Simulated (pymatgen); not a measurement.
# Li₂V₆O₁₃: X-ray and neutron lines compared

Li₂V₆O₁₃ (space group C2/m, No. 12), a = 11.857 Å, b = 3.660 Å, c = 10.909 Å and β = 100.4°. Both patterns were computed from this one structure by kinematic theory, for X-rays of 0.6199 Å and neutrons of 1 Å (nuclear scattering alone). The axis d doesn’t depend on the wavelength, so lines of the same planes stand at the same place.

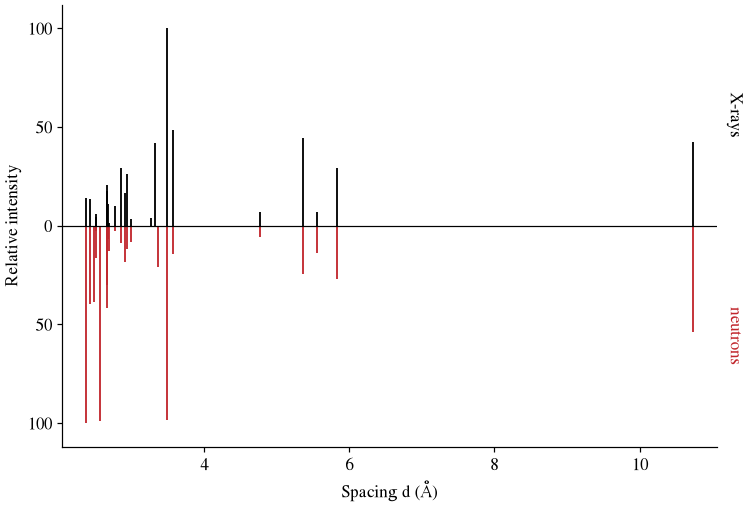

In the range that both cover, (110) (d = 3.492 Å) is the strongest line with X-rays and (402) (d = 2.387 Å) with neutrons. (402) goes from 14 % with X-rays to 100 % with neutrons. (003) goes from 49 % with X-rays to 14 % with neutrons. X-rays scatter from electrons, so V with 23 of them outweighs Li with 3, and the atoms' scattering falls off towards small d. Neutrons scatter from nuclei, without such a fall-off, and with scattering lengths that have nothing to do with the number of electrons: −0.4 fm for V, 5.8 fm for O and −1.9 fm for Li. The negative sign of V and Li means a phase opposite to that of the other nuclei. Both patterns are scaled to their strongest line in the range shown, and some weak lines are left out.

Run times and hardware (pymatgen, Li2V6O13), all on 1 thread of Arm Neoverse V1, shared host:

| run | wall time |
| --- | --- |
| X-ray powder pattern | 1.4 s |
| neutron powder pattern | 1.5 s |
